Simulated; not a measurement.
## SnO2 (P4_2/mnm): Te_O, q = 0

Aim: the structure, spin and electronic states of Te_O in SnO2 (P4_2/mnm) with charge 0. The model is a cell of 72 host atoms with 1 O taken out and 1 Te put in.

Program: an electronic-structure code. Level of theory: plane-wave PAW DFT, r2SCAN; relaxation and single points of a defect supercell. Results are calculated unless marked as measured.

### 1. Set-up

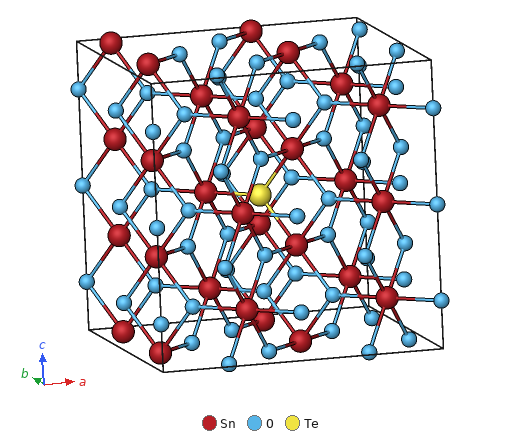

The starting structure, seen slightly off an axis (tin red, oxygen blue, tellurium yellow). Bonds to atoms that aren't drawn are left out. Some periodic images of atoms are drawn too.

The cell holds 72 atoms: 24 Sn, 47 O and 1 Te. Cell: a = 9.516 Å, b = 9.516 Å, c = 9.602 Å, α = 90.0°, β = 90.0°, γ = 90.0°. It derives from SnO2 (space group P4_2/mnm). Nearest the centre at fractional (0.403, 0.597, 0.500): Te28 at 0.00 Å, Sn25 at 2.06 Å, Sn62 at 2.07 Å, Sn68 at 2.07 Å, O45 at 2.61 Å, O65 at 2.92 Å, O71 at 2.92 Å, O30 at 2.92 Å.

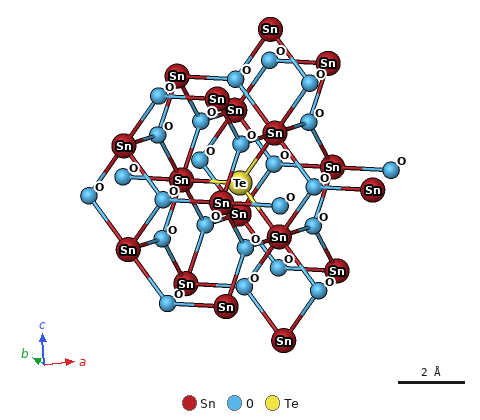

The atoms within 5 Å of the centre.

The host's dielectric constants go in as inputs: (4.60, 4.60, 4.91) for the electrons alone, (13.48, 13.48, 10.42) with the ions, from a response run on this crystal (DFPT, PBEsol) at that run's own cell.

The cell's shortest repeat is 9.5 Å.

### 2. Geometry, r2SCAN

Each atom starts 0.05 Å or so off its site in a random direction: a symmetric start keeps its symmetry, and would miss off-centre moves and Jahn–Teller distortions. Forces are taken at one point at (¼, ¼, ¼).

The input, q0.relax/input.yaml:

```yaml
crystal:
  lattice:
    - [9.51550307, 0.0, 0.0]
    - [0.0, 9.51550307, 0.0]
    - [0.0, 0.0, 9.60204439]
  atoms:
    - { symbol: Sn, position: [0.25, 0.25, 0.16666667] }
    - { symbol: Sn, position: [0.0, 0.0, 0.0] }
    - { symbol: O, position: [0.09702862, 0.40297138, 0.16666667] }
    - { symbol: O, position: [0.40297138, 0.09702862, 0.16666667] }
    - { symbol: O, position: [0.15297138, 0.15297138, 0.0] }
    - { symbol: O, position: [0.34702862, 0.34702862, 0.0] }
    - { symbol: Sn, position: [0.25, 0.25, 0.5] }
    - { symbol: Sn, position: [0.0, 0.0, 0.33333333] }
    - { symbol: O, position: [0.09702862, 0.40297138, 0.5] }
    - { symbol: O, position: [0.40297138, 0.09702862, 0.5] }
    - { symbol: O, position: [0.15297138, 0.15297138, 0.33333333] }
    - { symbol: O, position: [0.34702862, 0.34702862, 0.33333333] }
    - { symbol: Sn, position: [0.25, 0.25, 0.83333333] }
    - { symbol: Sn, position: [0.0, 0.0, 0.66666667] }
    - { symbol: O, position: [0.09702862, 0.40297138, 0.83333333] }
    - { symbol: O, position: [0.40297138, 0.09702862, 0.83333333] }
    - { symbol: O, position: [0.15297138, 0.15297138, 0.66666667] }
    - { symbol: O, position: [0.34702862, 0.34702862, 0.66666667] }
    - { symbol: Sn, position: [0.25, 0.75, 0.16666667] }
    - { symbol: Sn, position: [0.0, 0.5, 0.0] }
    - { symbol: O, position: [0.09702862, 0.90297138, 0.16666667] }
    - { symbol: O, position: [0.40297138, 0.59702862, 0.16666667] }
    - { symbol: O, position: [0.15297138, 0.65297138, 0.0] }
    - { symbol: O, position: [0.34702862, 0.84702862, 0.0] }
    - { symbol: Sn, position: [0.25, 0.75, 0.5] }
    - { symbol: Sn, position: [0.0, 0.5, 0.33333333] }
    - { symbol: O, position: [0.09702862, 0.90297138, 0.5] }
    - { symbol: Te, position: [0.40297138, 0.59702862, 0.5] }
    - { symbol: O, position: [0.15297138, 0.65297138, 0.33333333] }
    - { symbol: O, position: [0.34702862, 0.84702862, 0.33333333] }
    - { symbol: Sn, position: [0.25, 0.75, 0.83333333] }
    - { symbol: Sn, position: [0.0, 0.5, 0.66666667] }
    - { symbol: O, position: [0.09702862, 0.90297138, 0.83333333] }
    - { symbol: O, position: [0.40297138, 0.59702862, 0.83333333] }
    - { symbol: O, position: [0.15297138, 0.65297138, 0.66666667] }
    - { symbol: O, position: [0.34702862, 0.84702862, 0.66666667] }
    - { symbol: Sn, position: [0.75, 0.25, 0.16666667] }
    - { symbol: Sn, position: [0.5, 0.0, 0.0] }
    - { symbol: O, position: [0.59702862, 0.40297138, 0.16666667] }
    - { symbol: O, position: [0.90297138, 0.09702862, 0.16666667] }
    - { symbol: O, position: [0.65297138, 0.15297138, 0.0] }
    - { symbol: O, position: [0.84702862, 0.34702862, 0.0] }
    - { symbol: Sn, position: [0.75, 0.25, 0.5] }
    - { symbol: Sn, position: [0.5, 0.0, 0.33333333] }
    - { symbol: O, position: [0.59702862, 0.40297138, 0.5] }
    - { symbol: O, position: [0.90297138, 0.09702862, 0.5] }
    - { symbol: O, position: [0.65297138, 0.15297138, 0.33333333] }
    - { symbol: O, position: [0.84702862, 0.34702862, 0.33333333] }
    - { symbol: Sn, position: [0.75, 0.25, 0.83333333] }
    - { symbol: Sn, position: [0.5, 0.0, 0.66666667] }
    - { symbol: O, position: [0.59702862, 0.40297138, 0.83333333] }
    - { symbol: O, position: [0.90297138, 0.09702862, 0.83333333] }
    - { symbol: O, position: [0.65297138, 0.15297138, 0.66666667] }
    - { symbol: O, position: [0.84702862, 0.34702862, 0.66666667] }
    - { symbol: Sn, position: [0.75, 0.75, 0.16666667] }
    - { symbol: Sn, position: [0.5, 0.5, 0.0] }
    - { symbol: O, position: [0.59702862, 0.90297138, 0.16666667] }
    - { symbol: O, position: [0.90297138, 0.59702862, 0.16666667] }
    - { symbol: O, position: [0.65297138, 0.65297138, 0.0] }
    - { symbol: O, position: [0.84702862, 0.84702862, 0.0] }
    - { symbol: Sn, position: [0.75, 0.75, 0.5] }
    - { symbol: Sn, position: [0.5, 0.5, 0.33333333] }
    - { symbol: O, position: [0.59702862, 0.90297138, 0.5] }
    - { symbol: O, position: [0.90297138, 0.59702862, 0.5] }
    - { symbol: O, position: [0.65297138, 0.65297138, 0.33333333] }
    - { symbol: O, position: [0.84702862, 0.84702862, 0.33333333] }
    - { symbol: Sn, position: [0.75, 0.75, 0.83333333] }
    - { symbol: Sn, position: [0.5, 0.5, 0.66666667] }
    - { symbol: O, position: [0.59702862, 0.90297138, 0.83333333] }
    - { symbol: O, position: [0.90297138, 0.59702862, 0.83333333] }
    - { symbol: O, position: [0.65297138, 0.65297138, 0.66666667] }
    - { symbol: O, position: [0.84702862, 0.84702862, 0.66666667] }
  host:
    repeats: [2, 2, 3]
    atoms:
      - { symbol: Sn, position: [0.5, 0.5, 0.5] }
      - { symbol: Sn, position: [0.0, 0.0, 0.0] }
      - { symbol: O, position: [0.19405723, 0.80594277, 0.5] }
      - { symbol: O, position: [0.80594277, 0.19405723, 0.5] }
      - { symbol: O, position: [0.30594277, 0.30594277, 0.0] }
      - { symbol: O, position: [0.69405723, 0.69405723, 0.0] }
basis:
  ecutwfc: 500
  xc_grid: 2
hamiltonian:
  xc: r2scan
  pseudopotentials: { kind: paw, paw: { folder: soft_1 } }
kpoints:
  mp_grid: { grid: [1, 1, 1], shift: [0.25, 0.25, 0.25] }
scf:
  occupations: { method: fixed }
  max_iter: 60
output:
  forces: true
  charged_corrections:
    epsilon: [4.6, 4.6, 4.91]
    static_epsilon: [13.48, 13.48, 10.42]
    defect_position: [0.402971, 0.597029, 0.5]
relax:
  f_tol: 0.02
  max_steps: 80
  random_displacement: { amplitude: 0.05, seed: 1166 }
checkpoint:
  write: "../q0.relax.run"
  compress: false
  write_wavefunctions: true
  write_every: 100000
```

Run with:

```bash
dft run input.yaml --threads 4 --pin off --max-ram 15073MiB --backend cpu --events-out ev --progress --plain --runs-dir out
```

Numbers of over 12 decimals in the logs are rounded to 6 here.

The log of the run:

```text
[... repeated set-up lines and file paths are left out, and long positions are rounded to six places ...]
Engine: dft, aarch64-unknown-linux-gnu
Pseudopotentials: kind: paw
Pseudopotential: Sn, paw, valence charge 14, recommended cutoff 500 eV (meta_gga), soft_1/Sn.paw
Pseudopotential: O, paw, valence charge 6, recommended cutoff 500 eV (meta_gga), soft_1/O.paw
Pseudopotential: Te, paw, valence charge 16, recommended cutoff 500 eV (meta_gga), soft_1/Te.paw
Functional definition: r2SCAN
  parameter k0 = 0.174
  parameter k1 = 0.065
  parameter a1 = 4.9479
  exchange = r2scan_x(k0 = k0, k1 = k1, a1 = a1)
  correlation = r2scan_c
Crystal: 72 atoms, lattice volume = 869.415 Å³
Basis set: ecut = 500 eV, 22119 PW (Γ), exchange–correlation on 144×144×144 points (8 copies of the dense FFT grid, shifted against one another)
Bands: 389, of which v1, the nominal top of the filled ones, is band 317 counted from 1 (316 counted from 0)
Symmetry: 1 space group operations
k-points: 1
Non-local potential: Sn, projectors of the file, l = 0: 2, l = 1: 2, l = 2: 2, l = 3: 1
Non-local potential: O, projectors of the file, l = 0: 2, l = 1: 2, l = 2: 1
Non-local potential: Te, projectors of the file, l = 0: 2, l = 1: 2, l = 2: 2, l = 3: 1
PAW form: soft (Blöchl's): semilocal exchange-correlation on the pseudo side does not see the compensation charge
PAW frozen core: Sn, regenerated for the run's functional (the file was generated under x = pbe(κ = 0.804, μ = 0.219515), c = pbe(β = 0.066725))
PAW frozen core: O, regenerated for the run's functional (the file was generated under x = pbe(κ = 0.804, μ = 0.219515), c = pbe(β = 0.066725))
PAW frozen core: Te, regenerated for the run's functional (the file was generated under x = pbe(κ = 0.804, μ = 0.219515), c = pbe(β = 0.066725))
PAW one-centre angular grid: Sn, 590 points (default); XC on 160 Gauss nodes
PAW one-centre angular grid: O, 302 points (default); XC on 160 Gauss nodes
PAW one-centre angular grid: Te, 590 points (default); XC on 160 Gauss nodes
Initial density: superposition of atomic densities (chi_scale 0.1, normalization cell, long waves kept (reshape's long-wave potential 0.68 eV rms))
Initial wavefunctions: pseudopotential atomic-orbital guess
Functional: x = r2scan, c = r2scan; τ floored in thin density (d = 2e-4 eV/Å³)
SCF iter   1: F=—  HF=-178644.103526 eV  |F-HF|=—  |Δ(HF+E_count)|=         —  Δρ=8.23e-2  dr2=5.80e1  dr2_τ=6.03e0  ethr=3.10e-3  ⟨swp⟩=8.0  Hψ=1350  notcnv=0  defer=69
preconditioner: auto → Resta (q_TF=auto, 2.588 Å⁻¹)  ε∞=3.2  [insulator: Δε(μ)=2.868 eV  Ē_g=20.997 eV  n_scr=250 (ndim 8)  ℏωp=31.5 eV  f_vac=0.000  ε∞_Penn≈3.2]
SCF iter   2: F=—  HF=-178637.139944 eV  |F-HF|=—  |Δ(HF+E_count)|=    6.96e0  Δρ=4.08e-2  dr2=1.09e1  dr2_τ=7.13e-1  ethr=3.10e-3  ⟨swp⟩=4.0  Hψ=750  notcnv=0  defer=69
SCF iter   3: F=—  HF=-178637.792335 eV  |F-HF|=—  |Δ(HF+E_count)|=   6.52e-1  Δρ=1.26e-2  dr2=1.30e0  dr2_τ=1.13e-1  ethr=1.73e-3  ⟨swp⟩=3.0  Hψ=641  notcnv=0  defer=70
SCF iter   4: F=—  HF=-178637.797869 eV  |F-HF|=—  |Δ(HF+E_count)|=   5.53e-3  Δρ=3.61e-3  dr2=6.80e-2  dr2_τ=8.42e-3  ethr=2.04e-4  ⟨swp⟩=3.0  Hψ=740  notcnv=0  defer=70
SCF iter   5: F=—  HF=-178637.816972 eV  |F-HF|=—  |Δ(HF+E_count)|=   1.91e-2  Δρ=1.05e-3  dr2=7.13e-3  dr2_τ=9.59e-4  ethr=1.07e-5  ⟨swp⟩=3.0  Hψ=637  notcnv=0  defer=70
SCF iter   6: F=—  HF=-178637.818814 eV  |F-HF|=—  |Δ(HF+E_count)|=   1.84e-3  Δρ=5.06e-4  dr2=1.69e-3  dr2_τ=2.16e-4  ethr=1.13e-6  ⟨swp⟩=2.0  Hψ=514  notcnv=0  defer=70
SCF iter   7: F=—  HF=-178637.818696 eV  |F-HF|=—  |Δ(HF+E_count)|=   1.18e-4  Δρ=1.07e-4  dr2=7.81e-5  dr2_τ=9.17e-6  ethr=2.66e-7  ⟨swp⟩=2.0  Hψ=511  notcnv=0  defer=70
SCF iter   8: F=—  HF=-178637.818733 eV  |F-HF|=—  |Δ(HF+E_count)|=   3.72e-5  Δρ=4.92e-5  dr2=1.74e-5  dr2_τ=1.73e-6  ethr=1.58e-9  ⟨swp⟩=5.0  Hψ=1484  notcnv=0
SCF iter   9: F=-178637.818733 eV  HF=-178637.818733 eV  |F-HF|=1.55e-7  |Δ(HF+E_count)|=   3.27e-7  Δρ=1.39e-5  dr2=1.42e-6  dr2_τ=1.58e-7  ethr=1.58e-9  ⟨swp⟩=4.0  Hψ=1209  notcnv=0
SCF 1 converged in 9 iterations: F = -178637.818733 eV  dr2 = 1.42e-6
  greatest PAW one-centre occupation: 0.999 electrons in one spin orbital (limit 2), on the Te atom at site 27 (counted from 0), in its partial waves of l = 2
relax step   1: F+E_penalty+E_count = -178637.81873296 eV  Δ(F+E_penalty+E_count) = +0.000e0 eV  max|allowed force component| = 1.868e1 eV/Å  Δτ_max = 0.0000 Å  (9 SCF iters, dr2 threshold 1.00e-5 eV, accepted)
[...]
relax step   2: F+E_penalty+E_count = -178646.24572447 eV  Δ(F+E_penalty+E_count) = -8.427e0 eV  max|allowed force component| = 7.278e0 eV/Å  Δτ_max = 0.1949 Å  (6 SCF iters, dr2 threshold 1.00e-4 eV, accepted)
relax step   3: F+E_penalty+E_count = -178649.71666849 eV  Δ(F+E_penalty+E_count) = -3.471e0 eV  max|allowed force component| = 2.525e0 eV/Å  Δτ_max = 0.1952 Å  (7 SCF iters, dr2 threshold 1.00e-4 eV, accepted)
relax step   4: F+E_penalty+E_count = -178650.32879370 eV  Δ(F+E_penalty+E_count) = -6.121e-1 eV  max|allowed force component| = 3.958e-1 eV/Å  Δτ_max = 0.1250 Å  (6 SCF iters, dr2 threshold 1.00e-4 eV, accepted)
[...]
relax step  15: F+E_penalty+E_count = -178650.93089346 eV  Δ(F+E_penalty+E_count) = -7.800e-4 eV  max|allowed force component| = 2.395e-2 eV/Å  Δτ_max = 0.0418 Å  (8 SCF iters, accepted)
relax step  16: F+E_penalty+E_count = -178650.93346833 eV  Δ(F+E_penalty+E_count) = -2.575e-3 eV  max|allowed force component| = 8.761e-2 eV/Å  Δτ_max = 0.0685 Å  (8 SCF iters, dr2 threshold 4.93e-7 eV, accepted)
relax step  17: F+E_penalty+E_count = -178650.94796958 eV  Δ(F+E_penalty+E_count) = -1.450e-2 eV  max|allowed force component| = 4.747e-1 eV/Å  Δτ_max = 0.1951 Å  (8 SCF iters, dr2 threshold 6.60e-6 eV, accepted)
relax step  18: F+E_penalty+E_count = -178650.94052115 eV  Δ(F+E_penalty+E_count) = +7.448e-3 eV  max|allowed force component| = 6.638e-1 eV/Å  Δτ_max = 0.1932 Å  (6 SCF iters, dr2 threshold 1.00e-4 eV, rejected (line search))
relax step  19: F+E_penalty+E_count = -178650.99429701 eV  Δ(F+E_penalty+E_count) = -4.633e-2 eV  max|allowed force component| = 1.202e-1 eV/Å  Δτ_max = 0.0966 Å  (9 SCF iters, accepted)
relax step  20: F+E_penalty+E_count = -178651.00036027 eV  Δ(F+E_penalty+E_count) = -6.063e-3 eV  max|allowed force component| = 3.929e-2 eV/Å  Δτ_max = 0.0423 Å  (7 SCF iters, dr2 threshold 9.28e-7 eV, accepted)
relax step  21: F+E_penalty+E_count = -178650.99928258 eV  Δ(F+E_penalty+E_count) = +1.078e-3 eV  max|allowed force component| = 7.328e-2 eV/Å  Δτ_max = 0.0280 Å  (7 SCF iters, rejected (line search))
relax step  22: F+E_penalty+E_count = -178651.00114027 eV  Δ(F+E_penalty+E_count) = -7.800e-4 eV  max|allowed force component| = 2.058e-2 eV/Å  Δτ_max = 0.0076 Å  (7 SCF iters, accepted)
[...]
relax step  23: F+E_penalty+E_count = -178651.00129893 eV  Δ(F+E_penalty+E_count) = -1.587e-4 eV  max|allowed force component| = 5.870e-3 eV/Å  Δτ_max = 0.0026 Å  (5 SCF iters, accepted)
NSCF: frozen V_eff on 1 k-points
the band table was solved once a step of the walk had ended and its energy, with any forces and stress, was formed, with the checks that follow a solve (1677 applications of the Hamiltonian). They found nothing against the state; [...]
iter 1 solved again at ethr=1.35e-11 eV; its pass at ethr=3.10e-3 eV (dr2=8.55e-8 eV) is discarded
SCF iter   1: F=—  HF=-178651.001299 eV  |F-HF|=—  |Δ(HF+E_count)|=         —  Δρ=3.25e-6  dr2=8.53e-8  dr2_τ=7.66e-9  ethr=1.35e-11  ⟨swp⟩=1.0  Hψ=1082  notcnv=0
SCF iter   2: F=-178651.001299 eV  HF=-178651.001299 eV  |F-HF|=9.84e-9  |Δ(HF+E_count)|=   4.60e-9  Δρ=1.70e-6  dr2=2.45e-8  dr2_τ=1.69e-9  ethr=1.34e-11  ⟨swp⟩=4.0  Hψ=1117  notcnv=0
SCF 24 converged in 2 iterations: F = -178651.001299 eV  dr2 = 2.45e-8
NSCF: frozen V_eff on 1 k-points
the band table was solved once a step of the walk had ended and its energy, with any forces and stress, was formed, with the checks that follow a solve (1235 applications of the Hamiltonian). They found nothing against the state; [...]
SCF converged after 2 iterations
Free energy (F): -178651.001299 eV
Harris-Foulkes:  -178651.001299 eV  (|F-HF|=9.84e-9)
Internal energy: -178651.001299 eV  (E = F + TS)
E sigma→0 (E₀):  -178651.001299 eV
Fermi energy:    10.695204 eV
--- Per-component energies (eV) ---
  E_band       = -1914.132671
  E_kinetic    = 12292.447820
  E_local      = -38691.975316  (includes V_loc(G=0)·N_el)
  E_nonlocal   = 5996.401982
  E_hartree    = 17851.279811
  E_xc         = -6209.535053
  E_vxc        = -6933.644515  (∫ρ·V_xc dr)
  E_paw        = -118053.959532  (= ΣΔE_a)
  E_vpaw       = -10713.245866  (= ΣTr[D̂ρ^β])
  E_aug_tail   = 0.015027  (compensation charges beyond the density's cutoff)
  E_vtau       = 433.308729  (kinetic-family band-sum trace: ∫τ·v_τ [+ j·A + Jᵃ·Aᵃ] dr)
  E_ewald      = -51852.107387
  E_core_change = 16.431349  (= ΣΔE_core)
  E_smearing   = -0.000000  (= −TS)
  E_closure    = -0.000000  (closes the sum)
  Σ components = -178651.001299   (vs F -178651.001299, Δ=0.00e0)
--- Forces (eV/Å), atoms counted from 1 ---
  atom   1  Sn    -0.00049211     0.00041183    -0.00047928
  atom   2  Sn    -0.00108844     0.00024356    -0.00112065
  [... 22 atoms left out ...]
  atom  25  Sn    -0.00023418    -0.00146221    -0.00001975
  [... 2 atoms left out ...]
  atom  28  Te    -0.00381647     0.00101414    -0.00448825
  atom  29  O      0.00003120    -0.00144024     0.00123325
  [... 5 atoms left out ...]
  atom  35  O      0.00145152     0.00143403     0.00194383
  atom  36  O     -0.00030085    -0.00071632    -0.00092392
  [... 8 atoms left out ...]
  atom  45  O     -0.00221807     0.00156929     0.00149900
  [... 16 atoms left out ...]
  atom  62  Sn    -0.00087772     0.00207075     0.00117167
  [... 2 atoms left out ...]
  atom  65  O      0.00167314     0.00045498    -0.00100388
  [... 2 atoms left out ...]
  atom  68  Sn     0.00579892    -0.00218317     0.00520170
  [... 2 atoms left out ...]
  atom  71  O     -0.00131451     0.00084247    -0.00075266
  [... 1 atom left out ...]
  max |Σ_I F_I| component: 1.51e-3 eV/Å
--- Band table (eV) ---
  k-point 0: bands = ["-26.0916", "-26.0850", "-26.0350", "-25.9570", [... 381 left out ...] "21.1224", "21.1766", "21.2533", "21.2763"]
--- Relaxed structure (23 steps of the walk, 21 accepted, 0 SCFs on fresh bases) ---
  F+E_penalty+E_count = -178651.00129893 eV   max|allowed force component| = 5.870e-3 eV/Å
  atoms:
    - { symbol: Sn, position: [0.252313, 0.246486, 0.166079] }
    - { symbol: Sn, position: [0.001888, -0.000875, -0.000102] }
    [... 22 atoms left out ...]
    - { symbol: Sn, position: [0.279434, 0.850306, 0.499842] }
    [... 2 atoms left out ...]
    - { symbol: Te, position: [0.318198, 0.580709, 0.499957] }
    - { symbol: O, position: [0.133282, 0.666318, 0.319119] }
    [... 5 atoms left out ...]
    - { symbol: O, position: [0.132052, 0.667514, 0.681021] }
    - { symbol: O, position: [0.354598, 0.863323, 0.691793] }
    [... 8 atoms left out ...]
    - { symbol: O, position: [0.609342, 0.404414, 0.499769] }
    [... 16 atoms left out ...]
    - { symbol: Sn, position: [0.512104, 0.492887, 0.325490] }
    [... 2 atoms left out ...]
    - { symbol: O, position: [0.656152, 0.654461, 0.331388] }
    [... 2 atoms left out ...]
    - { symbol: Sn, position: [0.512104, 0.492431, 0.674215] }
    [... 2 atoms left out ...]
    - { symbol: O, position: [0.656005, 0.654349, 0.668297] }
    [... 1 atom left out ...]
```

It took 13 min on 4 threads of Arm Neoverse V1, shared host; peak memory 2.8 GiB; 46 min of CPU time.

The steps of the relaxation (22 of 23):

```tsv
step	energy less that of the first step (eV)	largest force component (eV/Å)
1	0.0000	18.6805
2	-8.4270	7.2779
3	-11.8979	2.5248
4	-12.5101	0.3958
5	-12.5445	0.2020
6	-12.6372	0.4835
7	-12.7774	0.5462
8	-12.9630	0.5892
9	-13.0949	0.1839
10	-13.0997	0.1437
11	-13.1082	0.0409
13	-13.1108	0.0225
14	-13.1114	0.0258
15	-13.1122	0.0240
16	-13.1147	0.0876
17	-13.1292	0.4747
18	-13.1218	0.6638
19	-13.1756	0.1202
20	-13.1816	0.0393
21	-13.1806	0.0733
22	-13.1824	0.0206
23	-13.1826	0.0059
```

Relaxation steps 18, 21 were tried and not accepted.

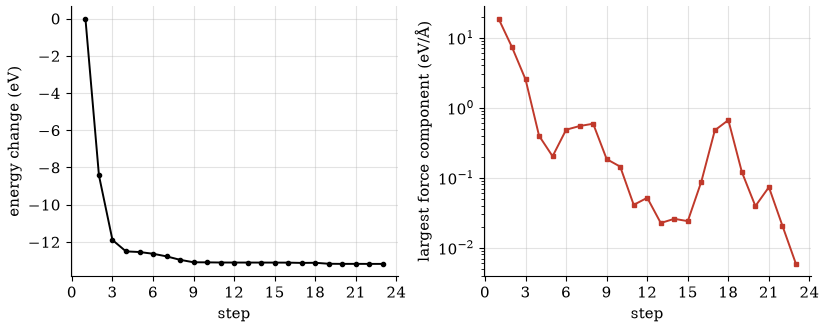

Energy and largest force along the relaxation.

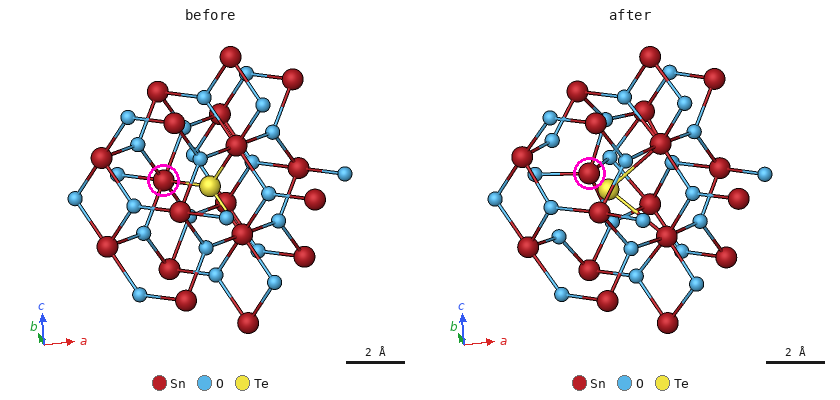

Before and after: the atoms that start within 5 Å of the centre. Sn25, which moves most, is ringed if it is among them.

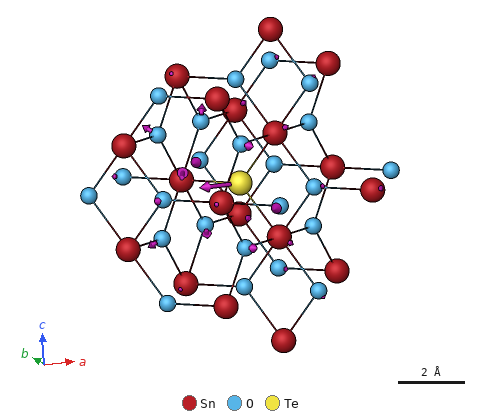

Displacements in the relaxation from the typed sites near the centre, exaggerated, the mean shift taken out; the longest in the cell stands for 0.99 Å.

The atoms that moved most (Å, from the sites as typed, ahead of the random displacement, the mean shift of all atoms taken out):

```tsv
atom	dx	dy	dz	length
Sn25	0.280	0.951	0.000	0.992
Te28	-0.806	-0.159	0.001	0.822
O10	-0.191	-0.317	0.000	0.370
O30	0.070	0.155	-0.244	0.297
O36	0.072	0.152	0.242	0.295
O18	0.128	-0.252	-0.018	0.283
O35	-0.199	0.135	0.139	0.278
O12	0.121	-0.243	0.017	0.272
```

The largest force component ends at 0.0059 eV/Å, within the tolerance of 0.02 eV/Å. The energy fell by 13.18 eV, counted from the randomly displaced start.

Neighbours of Te28 at the end:

```tsv
atom	distance (Å)
Sn25	2.592
O29	2.603
O35	2.616
Sn62	2.629
Sn68	2.629
O9	2.894
O12	2.955
O18	2.963
```

(Part 1 of 2 ends here.)

[Logs are printed without paths, hosts, clocks, repeated set-up lines and the standing remarks that a program may print on its own settings, such as how far it seeks lower states.]

[Hosts, paths, dates, database ids (printed as entryN), source tags and the programs' standing remarks are cut or masked in the printed files.]

[A defect's name tells the site on which it was built; relaxed atoms can leave that site.]

[For some hosts the program warned that the k-mesh of the response run may be too coarse for force constants and the static dielectric constant; such warnings are not shown here.]
